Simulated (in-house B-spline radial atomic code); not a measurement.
# Zn¹⁹⁺: excited configurations

Wanted: excitation energies of Zn¹⁹⁺ as differences of total energies (ΔSCF).

The numbers are computed with in-house B-spline radial atomic code version 1 (Dirac-Hartree-Fock, average of configuration, Fermi nucleus, basis-set limit), except any that are marked as measured or tabulated.

## (1) Starting point

| Quantity | Value |
| --- | --- |
| element | zinc (Z = 30) |
| charge | +19 |
| electrons | 11 |
| configuration | [Ne] 3s1 |
| Hamiltonian | Dirac-Coulomb |
| nucleus | Fermi, rms radius 3.928 fm |

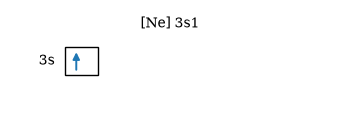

Occupation of the outer shells (arrows by Hund's rule).

The boxes only draw the lowest term's filling; these runs average over all states of the configuration.

Settings of the run:

```ini
Z = 30
electrons = 11.0
configuration = [Ne] 3s1
hamiltonian = dirac
method = hf
spin_polarised = False
nucleus = fermi
rms_radius = 3.9283
mass_number = 64
atomic_mass = 63.929141776
speed_of_light = 137.035999084
```

From the earlier run of the reference: total energy -1595.667474 hartree. Levels, eight at most:

| orbital | occupation | energy (eV) | <r> (bohr) |
| --- | --- | --- | --- |
| 1s1/2 | 2 | -10504.7 | 0.05025 |
| 2s1/2 | 2 | -1964.62 | 0.2214 |
| 2p1/2 | 2 | -1817.63 | 0.1922 |
| 2p3/2 | 4 | -1792.70 | 0.1953 |
| 3s1/2 | 1 | -737.11 | 0.5586 |

## (2) [He] 2s2 2p5 3s1 5s1

Changes to the settings of step 1:

```diff
@@ -2,3 +2,3 @@
 electrons = 11.0
-configuration = [Ne] 3s1
+configuration = [He] 2s2 2p5 3s1 5s1
 hamiltonian = dirac
```

Main fields of the result record, rounded:

```text
{
  "status": "converged",
  "scf [iteration, energy, orbital gradient]": [
    [1, -1523.31545093, 2.66],
    [2, -1538.58254055, 0.331],
    [3, -1538.64223722, 0.115],
    [4, -1538.65550902, 0.0489],
    [5, -1538.65969112, 0.0238],
    [6, -1538.65969993, 0.00105],
    [7, -1538.65969582, 0.00256],
    [8, -1538.65969648, 0.000133],
    [9, -1538.6596965, 6.29e-05],
    [10, -1538.6596965, 9.68e-06],
    [11, -1538.6596965, 2.22e-07]
  ],
  "energy [hartree]": {"total": -1538.6596965, "kinetic": 1571.59441367, "nuclear": -3330.84857194, "coulomb": 262.521800499, "exact_exchange": -41.9273387309},
  "breit [hartree]": {"gaunt": 0.7160053, "retardation": -0.05744338, "frequency_dependence": -0.002085658},
  "qed [hartree]": {"self_energy": 0.5623741, "uehling": -0.05180178, "wichmann_kroll": 0.0004155803},
  "recoil [hartree]": 0.01084824,
  "total_with_corrections [hartree]": -1537.48138415,
  "orbitals [hartree, bohr; first row names the columns]": [
    ["name", "occ", "eps", "<r>"],
    ["1s1/2", 2.0, -390.87777, 0.050196],
    ["2s1/2", 2.0, -75.145905, 0.21901],
    ["2p1/2", 1.6667, -70.330631, 0.18915],
    ["2p3/2", 3.3333, -69.389487, 0.19221],
    ["3s1/2", 1.0, -28.136169, 0.54653],
    ["5s1/2", 1.0, -9.3657005, 1.6618]
  ],
  "sum_r [bohr^k]": {"-1": 111.0286, "1": 3.702722, "2": 3.773625},
  "energy_minus_base [hartree]": 57.0077775,
  "energy_minus_base_with_corrections [hartree]": 56.9636063
}
```

Wall time 0.63 s (1 thread, shared host).

energy_minus_base is the energy less that of the reference run.

## (3) Configuration [He] 2s1 2p6 3s1 4d1

Changes to the settings of step 2:

```diff
@@ -2,3 +2,3 @@
 electrons = 11.0
-configuration = [He] 2s2 2p5 3s1 5s1
+configuration = [He] 2s1 2p6 3s1 4d1
 hamiltonian = dirac
```

Main fields:

```text
{
  "status": "converged",
  "scf [iteration, energy, orbital gradient]": [
    [1, -1520.71361343, 8.03],
    [2, -1517.99263624, 4.45],
    [3, -1536.40389676, 0.571],
    [4, -1536.58017473, 0.351],
    [5, -1536.69600584, 0.0841],
    [6, -1536.7137625, 0.0579],
    [7, -1536.71756753, 0.0118],
    [8, -1536.71788511, 0.00314],
    [9, -1536.71788588, 0.000301],
    [10, -1536.7178859, 6.91e-05],
    [11, -1536.7178859, 1.46e-05],
    [12, -1536.7178859, 1.14e-06],
    [13, -1536.7178859, 3.76e-07],
    [14, -1536.7178859, 3.92e-08]
  ],
  "energy [hartree]": {"total": -1536.7178859, "kinetic": 1567.94637328, "nuclear": -3334.09380649, "coulomb": 270.907376313, "exact_exchange": -41.4778290106},
  "breit [hartree]": {"gaunt": 0.7327861, "retardation": -0.06339064, "frequency_dependence": -0.002605384},
  "qed [hartree]": {"self_energy": 0.5337946, "uehling": -0.04927538, "wichmann_kroll": 0.0003954099},
  "recoil [hartree]": 0.01033878,
  "total_with_corrections [hartree]": -1535.55584247,
  "orbitals [hartree, bohr; first row names the columns]": [
    ["name", "occ", "eps", "<r>"],
    ["1s1/2", 2.0, -389.7168, 0.050254],
    ["2s1/2", 1.0, -71.346173, 0.20912],
    ["2p1/2", 2.0, -69.259706, 0.18985],
    ["2p3/2", 4.0, -68.31883, 0.19295],
    ["3s1/2", 1.0, -31.638149, 0.55689],
    ["4d3/2", 0.4, -13.085552, 0.99581],
    ["4d5/2", 0.6, -13.069119, 0.99741]
  ],
  "sum_r [bohr^k]": {"-1": 111.1367, "1": 3.014797, "2": 1.80931},
  "energy_minus_base [hartree]": 58.9495881,
  "energy_minus_base_with_corrections [hartree]": 58.8891479
}
```

It took 0.78 s on 1 thread, shared host.

## (4) Run with [He] 2s1 2p6 3s1 7f1

Changes to the settings of step 3:

```diff
@@ -2,3 +2,3 @@
 electrons = 11.0
-configuration = [He] 2s1 2p6 3s1 4d1
+configuration = [He] 2s1 2p6 3s1 7f1
 hamiltonian = dirac
```

Main fields:

```text
{
  "status": "converged",
  "scf [iteration, energy, orbital gradient]": [
    [1, -1511.66484563, 8.06],
    [2, -1509.03516988, 4.54],
    [3, -1527.42938953, 0.585],
    [4, -1527.61069355, 0.356],
    [5, -1527.73043104, 0.088],
    [6, -1527.74898049, 0.0602],
    [7, -1527.75289504, 0.0118],
    [8, -1527.75322265, 0.00309],
    [9, -1527.75322338, 0.000321],
    [10, -1527.7532234, 6.6e-05],
    [11, -1527.7532234, 1.49e-05],
    [12, -1527.7532234, 1.18e-06],
    [13, -1527.7532234, 3.17e-07],
    [14, -1527.7532234, 4.15e-08]
  ],
  "energy [hartree]": {"total": -1527.7532234, "kinetic": 1558.96517443, "nuclear": -3307.74698735, "coulomb": 262.381247476, "exact_exchange": -41.3526579548},
  "breit [hartree]": {"gaunt": 0.7311636, "retardation": -0.06295074, "frequency_dependence": -0.002607794},
  "qed [hartree]": {"self_energy": 0.5338797, "uehling": -0.04928326, "wichmann_kroll": 0.0003954731},
  "recoil [hartree]": 0.01030791,
  "total_with_corrections [hartree]": -1526.59231856,
  "orbitals [hartree, bohr; first row names the columns]": [
    ["name", "occ", "eps", "<r>"],
    ["1s1/2", 2.0, -390.60132, 0.050254],
    ["2s1/2", 1.0, -72.147392, 0.20887],
    ["2p1/2", 2.0, -70.110791, 0.18969],
    ["2p3/2", 4.0, -69.168695, 0.19279],
    ["3s1/2", 1.0, -32.368181, 0.55502],
    ["7f5/2", 0.42857, -4.1107028, 3.3473],
    ["7f7/2", 0.57143, -4.109575, 3.3484]
  ],
  "sum_r [bohr^k]": {"-1": 110.2585, "1": 5.362864, "2": 13.33226},
  "energy_minus_base [hartree]": 67.9142506,
  "energy_minus_base_with_corrections [hartree]": 67.8526719
}
```

Run time: 1.4 s. Hardware: 1 thread, shared host.

## (5) Configuration [He] 2s2 2p5 3s1 5f1

Changes to the settings of step 4:

```diff
@@ -2,3 +2,3 @@
 electrons = 11.0
-configuration = [He] 2s1 2p6 3s1 7f1
+configuration = [He] 2s2 2p5 3s1 5f1
 hamiltonian = dirac
```

Main fields:

```text
{
  "status": "converged",
  "scf [iteration, energy, orbital gradient]": [
    [1, -1522.30315408, 2.62],
    [2, -1537.60029553, 0.249],
    [3, -1537.67171924, 0.116],
    [4, -1537.68707303, 0.0539],
    [5, -1537.69124891, 0.00349],
    [6, -1537.69127196, 1.75e-05],
    [7, -1537.69127196, 2.5e-07]
  ],
  "energy [hartree]": {"total": -1537.69127196, "kinetic": 1570.50773623, "nuclear": -3329.09139933, "coulomb": 262.764065657, "exact_exchange": -41.8716745159},
  "breit [hartree]": {"gaunt": 0.7143518, "retardation": -0.05723575, "frequency_dependence": -0.002090609},
  "qed [hartree]": {"self_energy": 0.5612108, "uehling": -0.05170342, "wichmann_kroll": 0.0004147945},
  "recoil [hartree]": 0.01084178,
  "total_with_corrections [hartree]": -1536.51548257,
  "orbitals [hartree, bohr; first row names the columns]": [
    ["name", "occ", "eps", "<r>"],
    ["1s1/2", 2.0, -390.88596, 0.050195],
    ["2s1/2", 2.0, -75.101885, 0.21897],
    ["2p1/2", 1.6667, -70.300029, 0.1891],
    ["2p3/2", 3.3333, -69.358215, 0.19216],
    ["3s1/2", 1.0, -28.3896, 0.54536],
    ["5f5/2", 0.42857, -8.0745938, 1.5552],
    ["5f7/2", 0.57143, -8.0714906, 1.556]
  ],
  "sum_r [bohr^k]": {"-1": 110.97, "1": 3.595091, "2": 3.426672},
  "energy_minus_base [hartree]": 57.976202,
  "energy_minus_base_with_corrections [hartree]": 57.9295078
}
```

Wall time 0.59 s (1 thread, shared host).

## (6) Run with [He] 2s1 2p6 3s1 7g1

Changes to the settings of step 5:

```diff
@@ -2,3 +2,3 @@
 electrons = 11.0
-configuration = [He] 2s2 2p5 3s1 5f1
+configuration = [He] 2s1 2p6 3s1 7g1
 hamiltonian = dirac
```

Main fields:

```text
{
  "status": "converged",
  "scf [iteration, energy, orbital gradient]": [
    [1, -1511.63672575, 8.06],
    [2, -1509.0172235, 4.54],
    [3, -1527.40728852, 0.585],
    [4, -1527.58873468, 0.356],
    [5, -1527.70858786, 0.0881],
    [6, -1527.72716542, 0.0603],
    [7, -1527.73108718, 0.0119],
    [8, -1527.73141497, 0.00309],
    [9, -1527.7314157, 0.000322],
    [10, -1527.73141572, 6.58e-05],
    [11, -1527.73141572, 1.49e-05],
    [12, -1527.73141572, 1.18e-06],
    [13, -1527.73141572, 3.18e-07],
    [14, -1527.73141572, 4.17e-08]
  ],
  "energy [hartree]": {"total": -1527.73141572, "kinetic": 1558.94237196, "nuclear": -3307.69828325, "coulomb": 262.373826643, "exact_exchange": -41.3493310756},
  "breit [hartree]": {"gaunt": 0.731145, "retardation": -0.0629443, "frequency_dependence": -0.002608087},
  "qed [hartree]": {"self_energy": 0.5338854, "uehling": -0.04928375, "wichmann_kroll": 0.000395477},
  "recoil [hartree]": 0.01030758,
  "total_with_corrections [hartree]": -1526.57051842,
  "orbitals [hartree, bohr; first row names the columns]": [
    ["name", "occ", "eps", "<r>"],
    ["1s1/2", 2.0, -390.60329, 0.050254],
    ["2s1/2", 1.0, -72.145559, 0.20885],
    ["2p1/2", 2.0, -70.112493, 0.18969],
    ["2p3/2", 4.0, -69.170361, 0.19278],
    ["3s1/2", 1.0, -32.360106, 0.5549],
    ["7g7/2", 0.44444, -4.0885965, 3.1672],
    ["7g9/2", 0.55556, -4.0879603, 3.1678]
  ],
  "sum_r [bohr^k]": {"-1": 110.2569, "1": 5.182271, "2": 12.01155},
  "energy_minus_base [hartree]": 67.9360582,
  "energy_minus_base_with_corrections [hartree]": 67.874472
}
```

Run time: 1.3 s. Hardware: 1 thread, shared host.

## (7) Energies above the reference

| net move | configuration | energy above the reference (eV) | with Breit, QED, recoil (eV) | largest <r> (bohr) |
| --- | --- | --- | --- | --- |
| 2p → 5s | [He] 2s2 2p5 3s1 5s1 | 1551.26 | 1550.06 | 1.66 |
| 2p → 5f | [He] 2s2 2p5 3s1 5f1 | 1577.61 | 1576.34 | 1.56 |
| 2s → 4d | [He] 2s1 2p6 3s1 4d1 | 1604.10 | 1602.46 | 0.997 |
| 2s → 7f | [He] 2s1 2p6 3s1 7f1 | 1848.04 | 1846.37 | 3.35 |
| 2s → 7g | [He] 2s1 2p6 3s1 7g1 | 1848.63 | 1846.96 | 3.17 |

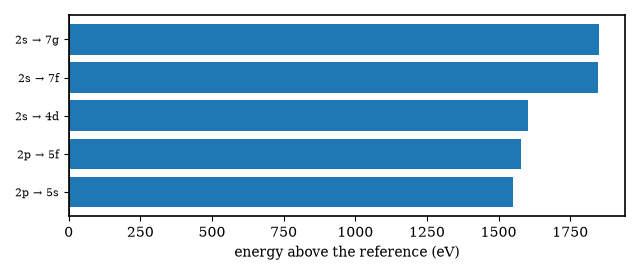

Energy of each configuration above the reference.

Quantum defects of the promoted electron, δ = n − ζ/√(−2ε) with ζ = 20 and ε its orbital energy in hartree:

| promotion | δ |
| --- | --- |
| 2p → 5s | 0.379 |
| 2p → 5f | 0.023 |
| 2s → 4d | 0.089 |
| 2s → 7f | 0.024 |
| 2s → 7g | 0.006 |

At the bottom stands 2p → 5s (1551.26 eV), at the top 2s → 7g (1848.63 eV). Koopmans' estimate of the ionisation threshold is 737.11 eV; 5 configurations exceed it and could autoionise. The defect is largest for 5s (0.38) and least for 7g (0.01): low angular momentum penetrates the core, high angular momentum stays outside it. Two partly filled shells share a symmetry and can mix in the average, which may lower the energy, for: 2p → 5s; 2s → 4d; 2s → 7f; 2s → 7g. These are averages over configurations, without correlation, not spectroscopic levels.
